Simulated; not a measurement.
# AlB2P3: from a guess to a relaxed structure, part 2 of 4

Where does this trial cell of AlB2P3 go when cell and atoms are let free, and does the end survive a random kick?

DFT PBE, scalar-relativistic, plane waves, PAW. The steps go on from the part before.

### 3 A loose first relaxation

Input file input.yaml:

```yaml
crystal:
  lattice:
    - [5.4809645, 0.0, 0.0]
    - [-2.74048225, 4.7466545, 0.0]
    - [0.0, 0.0, 3.19020606]
  atoms:
    - { symbol: Al, position: [0.0, 0.0, 0.0] }
    - { symbol: B, position: [0.33333333, 0.66666667, 0.0] }
    - { symbol: B, position: [0.66666667, 0.33333333, 0.0] }
    - { symbol: P, position: [0.5, 0.0, 0.5] }
    - { symbol: P, position: [0.5, 0.5, 0.5] }
    - { symbol: P, position: [0.0, 0.5, 0.5] }
basis:
  ecutwfc: 420
kpoints:
  mp_grid: { grid: [6, 6, 6] }
hamiltonian:
  xc: pbe
scf:
  occupations: { method: gaussian, width: 0.1 }
  lower_state_search: "off"
output:
  forces: true
  stress: true
  eigenvalues: true
relax:
  adjacent_minimum: "off"
  f_tol: 0.04
  max_steps: 70
  cell: { stress_tol: 0.4 }
```

Launch:

```bash
$ dft run input.yaml --threads 1 --pin off --max-ram 2560MiB --backend cpu --events-out ev --progress --plain --runs-dir out
```

Output:

```text
Warning: RAYON_NUM_THREADS=1 ignored (pool sized by the plan → 1); use --threads N
Engine: dft, x86_64-unknown-linux-gnu
Pseudopotentials: kind: paw
Pseudopotential: Al, paw, valence charge 3, recommended cutoff 420 eV (normal), Al.paw
Pseudopotential: B, paw, valence charge 3, recommended cutoff 420 eV (normal), B.paw
Pseudopotential: P, paw, valence charge 5, recommended cutoff 420 eV (normal), P.paw
Functional definition: PBE
  parameter kappa = 0.804
  parameter beta = 0.06672455060314922
  exchange = pbe_x(kappa = kappa, mu = beta*pi^2/3)
  correlation = pbe_c(beta = beta)
Crystal: 6 atoms, lattice volume = 82.997 Å³
Basis set: ecut = 420 eV, 1601 PW (Γ), exchange–correlation on 80×80×48 points (8 copies of the dense FFT grid, shifted against one another)
Bands: 18, of which v1, the nominal top of the filled ones, is band 12 counted from 1 (11 counted from 0)
Symmetry: 24 space group operations
Space group: P6/mmm (ITA 191), of the structure as read, at distance tolerance 4.4e-5 Å
k-points: 28 of 216
Non-local potential: Al, projectors of the file, l = 0: 2, l = 1: 2, l = 2: 1
Non-local potential: B, projectors of the file, l = 0: 2, l = 1: 2, l = 2: 1
Non-local potential: P, projectors of the file, l = 0: 2, l = 1: 2, l = 2: 2
PAW form: soft (Blöchl's): semilocal exchange-correlation on the pseudo side does not see the compensation charge
PAW one-centre angular grid: Al, 110 points (default); XC on 64 Gauss nodes
PAW one-centre angular grid: B, 110 points (default); XC on 64 Gauss nodes
PAW one-centre angular grid: P, 110 points (default); XC on 64 Gauss nodes
Initial density: superposition of atomic densities (neutral atoms: chi_scale 0, normalization atom), corrected by the library's trained network
Initial wavefunctions: pseudopotential atomic-orbital guess
Functional: x = pbe(κ = 0.804, μ = 0.2195149727645171), c = pbe(β = 0.06672455060314922)
SCF iter   1: F=—  HF=-3111.203685 eV  |F-HF|=—  |Δ(HF+E_count)|=         —  Δρ=4.14e-3  dr2=3.78e-2  ethr=1.77e-3  ⟨swp⟩=7.1  Hψ=3186  notcnv=0
preconditioner: auto → none  [metal: Δε(μ)=0.039 eV  Ē_g=8.289 eV  σ=0.100 eV  W_gap=0.21  n_scr=8 (ndim 8)  ℏωp=20.0 eV  f_vac=0.000  D(μ)=2.97/eV (n_scr^D=26)  sad-step TF]
SCF iter   2: F=—  HF=-3111.200285 eV  |F-HF|=—  |Δ(HF+E_count)|=   3.40e-3  Δρ=2.68e-3  dr2=1.80e-2  ethr=1.58e-4  ⟨swp⟩=1.1  Hψ=730  notcnv=0
SCF iter   3: F=—  HF=-3111.196565 eV  |F-HF|=—  |Δ(HF+E_count)|=   3.72e-3  Δρ=3.05e-4  dr2=7.42e-5  ethr=7.51e-5  ⟨swp⟩=2.8  Hψ=753  notcnv=0
SCF iter   4: F=—  HF=-3111.196555 eV  |F-HF|=—  |Δ(HF+E_count)|=   9.86e-6  Δρ=7.25e-5  dr2=6.96e-6  ethr=3.09e-7  ⟨swp⟩=2.1  Hψ=800  notcnv=0
SCF iter   5: F=—  HF=-3111.196555 eV  |F-HF|=—  |Δ(HF+E_count)|=   1.71e-9  Δρ=1.44e-5  dr2=1.37e-7  ethr=2.90e-8  ⟨swp⟩=2.3  Hψ=620  notcnv=0
SCF iter   6: F=-3111.196555 eV  HF=-3111.196555 eV  |F-HF|=6.56e-9  |Δ(HF+E_count)|=   1.41e-8  Δρ=3.84e-6  dr2=1.37e-8  ethr=4.17e-10  ⟨swp⟩=8.5  Hψ=2714  notcnv=0
SCF 1 converged in 6 iterations: F = -3111.196555 eV  dr2 = 1.37e-8
relax step   1: F+E_penalty+E_count = -3111.19655534 eV  Δ(F+E_penalty+E_count) = +0.000e0 eV  max|allowed force component| = 1.742e-16 eV/Å  Δτ_max = 0.0000 Å  P = -9.327 GPa  Ω = 82.997 Å³  (6 SCF iters, dr2 threshold 1.00e-7 eV, accepted)
Crystal: 6 atoms, lattice volume = 79.867 Å³
Basis set: ecut = 420 eV, 1565 PW (Γ), exchange–correlation on 80×80×48 points (8 copies of the dense FFT grid, shifted against one another)
Initial density: handed on by an earlier stage of this run
Initial wavefunctions: those handed on with the density
iter 1 solved again at ethr=3.34e-4 eV; its pass at ethr=3.10e-3 eV (dr2=8.01e-2 eV) is discarded
SCF iter   1: F=—  HF=-3111.664779 eV  |F-HF|=—  |Δ(HF+E_count)|=         —  Δρ=7.16e-3  dr2=8.28e-2  ethr=3.34e-4  ⟨swp⟩=1.0  Hψ=3633  notcnv=0
preconditioner: auto → none  [metal: Δε(μ)=0.031 eV  Ē_g=8.575 eV  σ=0.100 eV  W_gap=0.17  n_scr=8 (ndim 8)  ℏωp=20.4 eV  f_vac=0.000  D(μ)=3.08/eV (n_scr^D=32)]
SCF iter   2: F=—  HF=-3111.642924 eV  |F-HF|=—  |Δ(HF+E_count)|=   2.19e-2  Δρ=1.71e-3  dr2=2.48e-3  ethr=3.34e-4  ⟨swp⟩=2.4  Hψ=846  notcnv=0
SCF iter   3: F=—  HF=-3111.642410 eV  |F-HF|=—  |Δ(HF+E_count)|=   5.13e-4  Δρ=5.44e-4  dr2=1.83e-4  ethr=1.04e-5  ⟨swp⟩=2.1  Hψ=736  notcnv=0
SCF iter   4: F=—  HF=-3111.642403 eV  |F-HF|=—  |Δ(HF+E_count)|=   7.64e-6  Δρ=6.64e-5  dr2=1.94e-6  ethr=7.65e-7  ⟨swp⟩=1.9  Hψ=615  notcnv=0
iter 5 did not close the SCF: its close was put off for the readings that it lacked (scf_convergence_deferred on its scf_iter line)
SCF iter   5: F=-3111.642404 eV  HF=-3111.642404 eV  |F-HF|=2.83e-8  |Δ(HF+E_count)|=   8.37e-7  Δρ=1.01e-5  dr2=8.39e-8  ethr=8.10e-9  ⟨swp⟩=2.4  Hψ=835  notcnv=0
SCF iter   6: F=-3111.642404 eV  HF=-3111.642404 eV  |F-HF|=6.44e-10  |Δ(HF+E_count)|=  9.16e-10  Δρ=1.17e-6  dr2=1.33e-9  ethr=3.49e-10  ⟨swp⟩=3.0  Hψ=2051  notcnv=0
SCF 2 converged in 6 iterations: F = -3111.642404 eV  dr2 = 1.33e-9
relax step   2: F+E_penalty+E_count = -3111.64240369 eV  Δ(F+E_penalty+E_count) = -4.458e-1 eV  max|allowed force component| = 1.696e-16 eV/Å  Δτ_max = 0.0000 Å  P = -6.005 GPa  Ω = 79.867 Å³  energy of the carried Pulay correction = +1.326e-3 eV  (6 SCF iters, dr2 threshold 6.00e-7 eV, accepted)
Crystal: 6 atoms, lattice volume = 74.726 Å³
Basis set: ecut = 420 eV, 1443 PW (Γ), exchange–correlation on 80×80×48 points (8 copies of the dense FFT grid, shifted against one another)
iter 1 solved again at ethr=7.22e-4 eV; its pass at ethr=3.10e-3 eV (dr2=1.73e-1 eV) is discarded
SCF iter   1: F=—  HF=-3111.781992 eV  |F-HF|=—  |Δ(HF+E_count)|=         —  Δρ=1.05e-2  dr2=1.78e-1  ethr=7.22e-4  ⟨swp⟩=1.0  Hψ=3519  notcnv=0
preconditioner: auto → none  [metal: Δε(μ)=0.078 eV  Ē_g=8.984 eV  σ=0.100 eV  W_gap=0.38  n_scr=8 (ndim 8)  ℏωp=21.0 eV  f_vac=0.000  D(μ)=2.76/eV (n_scr^D=26)]
SCF iter   2: F=—  HF=-3111.736740 eV  |F-HF|=—  |Δ(HF+E_count)|=   4.53e-2  Δρ=2.63e-3  dr2=6.48e-3  ethr=7.22e-4  ⟨swp⟩=2.8  Hψ=907  notcnv=0
SCF iter   3: F=—  HF=-3111.734881 eV  |F-HF|=—  |Δ(HF+E_count)|=   1.86e-3  Δρ=6.40e-4  dr2=2.75e-4  ethr=2.70e-5  ⟨swp⟩=2.2  Hψ=819  notcnv=0
SCF iter   4: F=—  HF=-3111.734835 eV  |F-HF|=—  |Δ(HF+E_count)|=   4.56e-5  Δρ=1.13e-4  dr2=5.17e-6  ethr=1.14e-6  ⟨swp⟩=2.2  Hψ=778  notcnv=0
iter 5 did not close the SCF: its close was put off for the readings that it lacked (scf_convergence_deferred on its scf_iter line)
SCF iter   5: F=-3111.734837 eV  HF=-3111.734837 eV  |F-HF|=4.78e-8  |Δ(HF+E_count)|=   1.46e-6  Δρ=1.93e-5  dr2=1.59e-7  ethr=2.15e-8  ⟨swp⟩=2.1  Hψ=818  notcnv=0
SCF iter   6: F=-3111.734837 eV  HF=-3111.734837 eV  |F-HF|=6.22e-10  |Δ(HF+E_count)|=   6.89e-8  Δρ=1.43e-6  dr2=1.68e-9  ethr=6.61e-10  ⟨swp⟩=3.5  Hψ=2000  notcnv=0
SCF 3 converged in 6 iterations: F = -3111.734837 eV  dr2 = 1.68e-9
relax step   3: F+E_penalty+E_count = -3111.73483698 eV  Δ(F+E_penalty+E_count) = -9.243e-2 eV  max|allowed force component| = 6.708e-17 eV/Å  Δτ_max = 0.0000 Å  P = +2.228 GPa  Ω = 74.726 Å³  energy of the carried Pulay correction = +3.673e-3 eV  (6 SCF iters, dr2 threshold 6.00e-7 eV, accepted)
Crystal: 6 atoms, lattice volume = 74.605 Å³
iter 1 solved again at ethr=3.29e-5 eV; its pass at ethr=3.10e-3 eV (dr2=7.91e-3 eV) is discarded
SCF iter   1: F=—  HF=-3111.766088 eV  |F-HF|=—  |Δ(HF+E_count)|=         —  Δρ=2.39e-3  dr2=7.83e-3  ethr=3.29e-5  ⟨swp⟩=1.0  Hψ=3395  notcnv=0
preconditioner: auto → none  [metal: Δε(μ)=0.081 eV  Ē_g=8.938 eV  σ=0.100 eV  W_gap=0.38  n_scr=8 (ndim 8)  ℏωp=21.1 eV  f_vac=0.000  D(μ)=2.00/eV (n_scr^D=8)]
SCF iter   2: F=—  HF=-3111.764204 eV  |F-HF|=—  |Δ(HF+E_count)|=   1.88e-3  Δρ=8.38e-4  dr2=4.32e-4  ethr=3.26e-5  ⟨swp⟩=2.4  Hψ=783  notcnv=0
SCF iter   3: F=—  HF=-3111.764141 eV  |F-HF|=—  |Δ(HF+E_count)|=   6.23e-5  Δρ=2.42e-4  dr2=2.62e-5  ethr=1.80e-6  ⟨swp⟩=1.3  Hψ=549  notcnv=0
iter 4 did not close the SCF: its close was put off for the readings that it lacked (scf_convergence_deferred on its scf_iter line)
SCF iter   4: F=-3111.764143 eV  HF=-3111.764143 eV  |F-HF|=1.00e-7  |Δ(HF+E_count)|=   1.57e-6  Δρ=3.45e-5  dr2=4.34e-7  ethr=1.09e-7  ⟨swp⟩=2.2  Hψ=754  notcnv=0
iter 5 did not close the SCF: its close was put off for the readings that it lacked (scf_convergence_deferred on its scf_iter line)
SCF iter   5: F=-3111.764143 eV  HF=-3111.764143 eV  |F-HF|=8.49e-9  |Δ(HF+E_count)|=   1.41e-7  Δρ=5.20e-6  dr2=1.92e-8  ethr=1.81e-9  ⟨swp⟩=2.4  Hψ=852  notcnv=0
SCF iter   6: F=-3111.764143 eV  HF=-3111.764143 eV  |F-HF|=1.91e-11  |Δ(HF+E_count)|=   1.46e-9  Δρ=4.82e-7  dr2=9.36e-11  ethr=8.00e-11  ⟨swp⟩=1.7  Hψ=1599  notcnv=0
SCF 4 converged in 6 iterations: F = -3111.764143 eV  dr2 = 9.36e-11
relax step   4: F+E_penalty+E_count = -3111.76414303 eV  Δ(F+E_penalty+E_count) = -2.931e-2 eV  max|allowed force component| = 1.581e-17 eV/Å  Δτ_max = 0.0000 Å  P = +1.099 GPa  Ω = 74.605 Å³  energy of the carried Pulay correction = +3.759e-3 eV  (6 SCF iters, dr2 threshold 6.00e-7 eV, accepted)
Crystal: 6 atoms, lattice volume = 75.485 Å³
iter 1 solved again at ethr=8.74e-6 eV; its pass at ethr=3.10e-3 eV (dr2=2.10e-3 eV) is discarded
SCF iter   1: F=—  HF=-3111.771706 eV  |F-HF|=—  |Δ(HF+E_count)|=         —  Δρ=1.31e-3  dr2=2.08e-3  ethr=8.74e-6  ⟨swp⟩=2.9  Hψ=3334  notcnv=0
preconditioner: auto → none  [insulator: Δε(μ)=0.123 eV  Ē_g=8.883 eV  σ=0.100 eV  W_gap=0.62  n_scr=8 (ndim 8)  ℏωp=20.9 eV  f_vac=0.000  D(μ)=1.63/eV (n_scr^D=6)  ε∞_Penn≈6.6]
SCF iter   2: F=—  HF=-3111.771178 eV  |F-HF|=—  |Δ(HF+E_count)|=   5.28e-4  Δρ=3.83e-4  dr2=7.71e-5  ethr=8.67e-6  ⟨swp⟩=2.5  Hψ=781  notcnv=0
SCF iter   3: F=—  HF=-3111.771176 eV  |F-HF|=—  |Δ(HF+E_count)|=   1.75e-6  Δρ=1.24e-4  dr2=5.94e-6  ethr=3.21e-7  ⟨swp⟩=2.5  Hψ=813  notcnv=0
iter 4 did not close the SCF: its close was put off for the readings that it lacked (scf_convergence_deferred on its scf_iter line)
SCF iter   4: F=-3111.771176 eV  HF=-3111.771176 eV  |F-HF|=7.04e-8  |Δ(HF+E_count)|=   1.07e-7  Δρ=1.20e-5  dr2=1.30e-7  ethr=2.47e-8  ⟨swp⟩=1.0  Hψ=504  notcnv=0
iter 5 did not close the SCF: its close was put off for the readings that it lacked (scf_convergence_deferred on its scf_iter line)
SCF iter   5: F=-3111.771176 eV  HF=-3111.771176 eV  |F-HF|=3.55e-11  |Δ(HF+E_count)|=   1.54e-8  Δρ=2.16e-6  dr2=2.01e-9  ethr=5.42e-10  ⟨swp⟩=2.5  Hψ=785  notcnv=0
SCF iter   6: F=-3111.771176 eV  HF=-3111.771176 eV  |F-HF|=1.91e-11  |Δ(HF+E_count)|=  1.86e-10  Δρ=2.41e-7  dr2=4.60e-11  ethr=8.39e-12  ⟨swp⟩=1.2  Hψ=1558  notcnv=0
SCF 5 converged in 6 iterations: F = -3111.771176 eV  dr2 = 4.60e-11
relax step   5: F+E_penalty+E_count = -3111.77117604 eV  Δ(F+E_penalty+E_count) = -7.033e-3 eV  max|allowed force component| = 3.816e-17 eV/Å  Δτ_max = 0.0000 Å  P = +0.169 GPa  Ω = 75.485 Å³  energy of the carried Pulay correction = +3.330e-3 eV  (6 SCF iters, dr2 threshold 6.00e-7 eV, accepted)
Basis set: ecut = 420 eV, 1443 PW (Γ), exchange–correlation on 80×80×40 points (8 copies of the dense FFT grid, shifted against one another)
Initial wavefunctions: pseudopotential atomic-orbital guess (no wavefunctions were taken with the density)
iter 1 solved again at ethr=1.10e-7 eV; its pass at ethr=3.10e-3 eV (dr2=2.64e-5 eV) is discarded
SCF iter   1: F=—  HF=-3111.769332 eV  |F-HF|=—  |Δ(HF+E_count)|=         —  Δρ=9.76e-5  dr2=7.34e-7  ethr=1.10e-7  ⟨swp⟩=3.0  Hψ=4494  notcnv=0
preconditioner: auto → none  [insulator: Δε(μ)=0.109 eV  Ē_g=8.886 eV  σ=0.100 eV  W_gap=0.56  n_scr=8 (ndim 8)  ℏωp=20.9 eV  f_vac=0.000  D(μ)=1.65/eV (n_scr^D=6)  ε∞_Penn≈6.6]
SCF iter   2: F=—  HF=-3111.769345 eV  |F-HF|=—  |Δ(HF+E_count)|=   1.38e-5  Δρ=5.00e-5  dr2=1.86e-7  ethr=3.06e-9  ⟨swp⟩=2.8  Hψ=838  notcnv=0
SCF iter   3: F=—  HF=-3111.769347 eV  |F-HF|=—  |Δ(HF+E_count)|=   1.24e-6  Δρ=4.03e-6  dr2=7.90e-9  ethr=7.76e-10  ⟨swp⟩=2.0  Hψ=819  notcnv=0
iter 4 did not close the SCF: its close was put off for the readings that it lacked (scf_convergence_deferred on its scf_iter line)
SCF iter   4: F=-3111.769347 eV  HF=-3111.769347 eV  |F-HF|=2.09e-11  |Δ(HF+E_count)|=   4.83e-9  Δρ=4.22e-7  dr2=9.84e-11  ethr=3.29e-11  ⟨swp⟩=2.8  Hψ=840  notcnv=0
iter 5 did not close the SCF: its close was put off for the readings that it lacked (scf_convergence_deferred on its scf_iter line)
SCF iter   5: F=-3111.769347 eV  HF=-3111.769347 eV  |F-HF|=4.55e-13  |Δ(HF+E_count)|=  3.64e-12  Δρ=9.31e-8  dr2=2.83e-12  ethr=1.00e-12  ⟨swp⟩=1.5  Hψ=610  notcnv=0
SCF iter   6: F=-3111.769347 eV  HF=-3111.769347 eV  |F-HF|=9.09e-13  |Δ(HF+E_count)|=  1.82e-12  Δρ=1.64e-8  dr2=1.38e-13  ethr=1.00e-12  ⟨swp⟩=1.4  Hψ=1288  notcnv=0
SCF 6 converged in 6 iterations: F = -3111.769347 eV  dr2 = 1.38e-13
relax step   6: F+E_penalty+E_count = -3111.76934662 eV  Δ(F+E_penalty+E_count) = +1.829e-3 eV  max|allowed force component| = 3.893e-17 eV/Å  Δτ_max = 0.0000 Å  P = +0.135 GPa  Ω = 75.485 Å³  stress off target by 1.99e-1 GPa  SCF on the basis re-selected at this cell (its energy is not comparable with the rows above)  (6 SCF iters)
basis re-selected at this cell: Δ(F+E_penalty+E_count) = +1.829e-3 eV, ΔP = -0.034 GPa vs the last step (what re-selecting the basis moved, of the pressure what is left beyond the Pulay correction that the steps carried, after the strain that the cell walked since its last selection, with what the two solves' SCF thresholds leave and, on support functions, any second-order correction that the steps lacked; it is no measure of the basis error at this ecutwfc). The dense FFT grid was sized anew with the basis: this SCF ran on 40×40×20 points, the steps before it on 40×40×24, so part of this shift can come from that change (see relax.cell in the input reference). This SCF's stress stands 1.99e-1 GPa from its target on what of the cell is left free (relax.cell.stress_tol is 4.00e-1 GPa) and its largest allowed force component is 3.89e-17 eV/Å (relax.f_tol is 4.00e-2 eV/Å): within both
SCF converged after 6 iterations
Free energy (F): -3111.769347 eV
Harris-Foulkes:  -3111.769347 eV  (|F-HF|=9.09e-13)
Internal energy: -3111.761085 eV  (E = F + TS)
E sigma→0 (E₀):  -3111.765216 eV
Entropy (-TS):   -0.008262 eV (-1.377 meV/atom)
Fermi energy:    10.071001 eV
--- Per-component energies (eV) ---
  E_band       = 90.922705
  E_kinetic    = 328.424722
  E_local      = -202.414484  (includes V_loc(G=0)·N_el)
  E_nonlocal   = 134.713249
  E_hartree    = 74.531224
  E_xc         = -288.587908
  E_vxc        = -288.176530  (∫ρ·V_xc dr)
  E_paw        = -2331.430736  (= ΣΔE_a)
  E_vpaw       = -30.686699  (= ΣTr[D̂ρ^β])
  E_aug_tail   = 0.000004  (compensation charges beyond the density's cutoff)
  E_ewald      = -826.997156
  E_smearing   = -0.008262  (= −TS)
  E_closure    = 0.000000  (closes the sum)
  Σ components = -3111.769347   (vs F -3111.769347, Δ=0.00e0)
--- Forces (eV/Å), atoms counted from 1 ---
  atom   1  Al     0.00000000     0.00000000     0.00000000
  atom   2  B      0.00000000    -0.00000000     0.00000000
  atom   3  B      0.00000000     0.00000000     0.00000000
  atom   4  P      0.00000000    -0.00000000     0.00000000
  atom   5  P      0.00000000    -0.00000000     0.00000000
  atom   6  P     -0.00000000     0.00000000     0.00000000
  max |Σ_I F_I| component: 1.85e-17 eV/Å
--- Stress (GPa, compression-positive) ---
        0.198511      -0.000000       0.000000
       -0.000000       0.198511       0.000000
        0.000000       0.000000       0.007174
  P = ⅓ Tr σ = 0.1347 GPa (1.347 kbar)
--- Band table (eV; the first three rows and the last of 28) ---
  k-point 0: bands = ["-6.1163", "-1.2435", "-1.2435", "-0.9852", "3.0756", "3.0756", "4.7099", "7.2445", "10.3843", "10.3843", "10.6928", "11.9857", "12.2862", "12.7638", "12.7638", "14.6012", "14.9699", "14.9699"]
  k-point 1: bands = ["-5.7115", "-0.8045", "-0.8045", "-0.6379", "3.5054", "3.5054", "4.6067", "5.1843", "8.6796", "9.6159", "9.6159", "10.7338", "10.7338", "12.5664", "13.6586", "14.3950", "14.3950", "15.4274"]
  k-point 2: bands = ["-4.5641", "0.3273", "0.4779", "0.4779", "1.2397", "4.7518", "4.7518", "5.8052", "5.9941", "5.9941", "6.4913", "10.2556", "10.2556", "11.7332", "12.4314", "12.4314", "13.2485", "14.9080"]
  k-point 27: bands = ["-2.0913", "-2.0913", "0.6461", "0.6461", "1.2495", "3.0433", "5.9075", "5.9075", "6.8229", "7.7619", "7.7619", "8.5047", "10.7535", "10.7535", "10.7896", "11.0492", "12.9400", "14.0345"]
--- Relaxed structure (5 steps of the walk, 5 accepted, 1 SCFs on fresh bases) ---
  F+E_penalty+E_count = -3111.76934662 eV   max|allowed force component| = 3.893e-17 eV/Å   (the final SCF, on the basis selected at the relaxed cell)
  cell:  # Å, volume = 75.4851 Å³
    - [5.450546502080054, 0.0, 0.0]
    - [-2.725273251040027, 4.720311735309739, 0.0]
    - [0.0, 0.0, 2.9339348030808408]
  atoms:
    - { symbol: Al, position: [6.823101720578367e-36, 2.535904426943813e-35, 0.0] }
    - { symbol: B, position: [0.33333333333333337, 0.6666666666666667, 0.0] }
    - { symbol: B, position: [0.6666666666666667, 0.33333333333333337, 0.0] }
    - { symbol: P, position: [0.5, 1.4370125086014943e-34, 0.5] }
    - { symbol: P, position: [0.5, 0.5, 0.5] }
    - { symbol: P, position: [0.0, 0.5, 0.5] }
```

Run time: 38 s. Hardware: 1 thread of Intel Xeon at 2.50GHz (Skylake/Cascade Lake), shared host; peak memory 0.39 GiB.

Step by step:

| step | energy from step 1 (eV/cell) | largest force component (eV/Å) | pressure (GPa) | volume (Å³) |
| --- | --- | --- | --- | --- |
| 1 | 0.0000 | 0.0000 | -9.33 | 83.00 |
| 2 | -0.4458 | 0.0000 | -6.01 | 79.87 |
| 3 | -0.5383 | 0.0000 | 2.23 | 74.73 |
| 4 | -0.5676 | 0.0000 | 1.10 | 74.61 |
| 5 | -0.5746 | 0.0000 | 0.17 | 75.49 |
| 6 | -0.5728 | 0.0000 | 0.13 | 75.49 |

Step 1 is the start. Step 6 repeats the geometry before it on a plane-wave basis chosen anew for that cell, so its energy need not be comparable with the rows above.

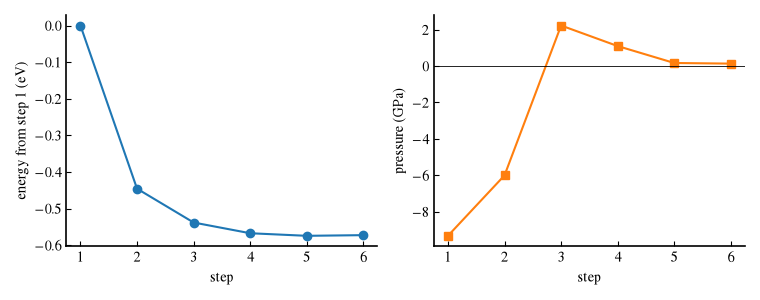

Energy and pressure along the relaxation.

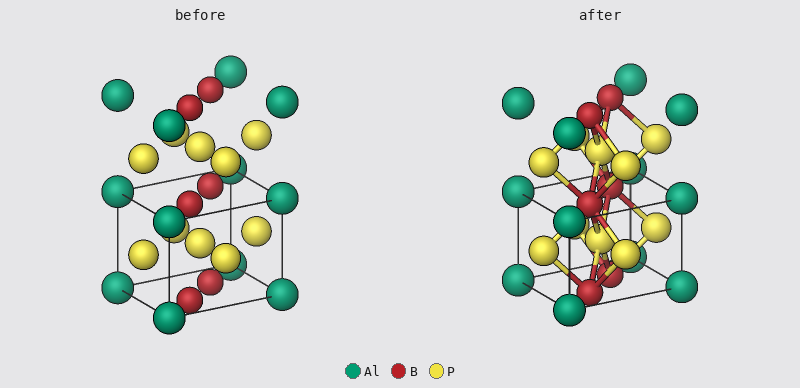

The structure before (left) and after (right) the relaxation, drawn at the same scale.

|  | before | after | change |
| --- | --- | --- | --- |
| a (Å) | 5.481 | 5.451 | -0.6 % |
| b (Å) | 5.481 | 5.451 | -0.6 % |
| c (Å) | 3.190 | 2.934 | -8.0 % |
| volume (Å³/atom) | 13.83 | 12.58 | -9.1 % |
| shortest distance (Å) | 2.247 | 2.151 | -4.3 % |
| space group (0.01 Å) | P6/mmm | P6/mmm | same |

The run keeps the 24 symmetry operations of the start, so it could not have lowered the symmetry.

[end of part 2 of 4]
